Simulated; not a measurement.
# Relaxation around an O vacancy in La₂O₃

An O vacancy in La₂O₃, a crystal with space group P3̄m1: charge state +2, in a supercell of 89 atoms. The atoms were relaxed with PBEsol.

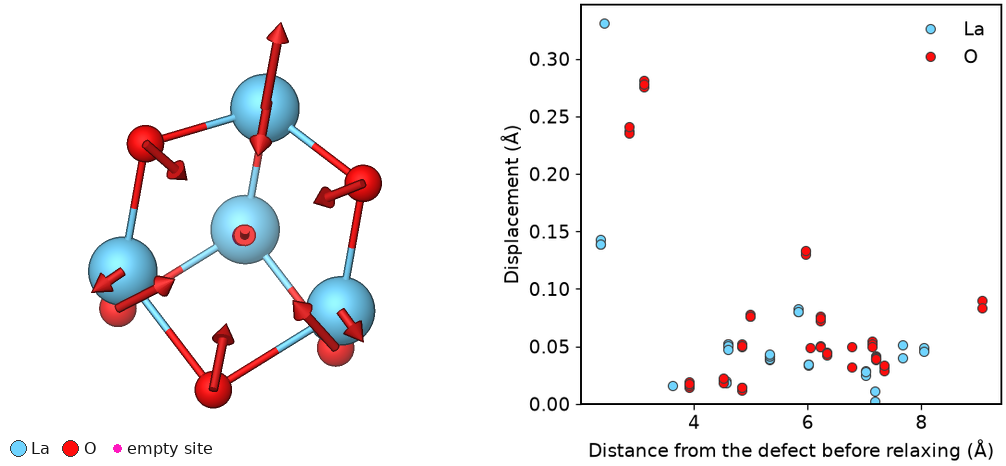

Left: the surroundings of the defect before relaxing, with arrows 5 times as long as the displacements. Right: how far each atom moves.

The nearest neighbours of the empty site are four La. Their distance from it grows from 2.37 to 2.55 Å on average. Six O from farther out come as near as that, 2.62–2.83 Å away. The largest displacement is 0.33 Å; beyond 5.9 Å, half the shortest distance between a defect and its periodic image, no atom moves by more than 0.14 Å.

Run time: 2 min on 8 threads of Arm Neoverse V2, shared host (relaxation of atoms, PBEsol, La36O53, 89 atoms, charge +2, k-mesh 1×1×1, cutoff 420 eV).
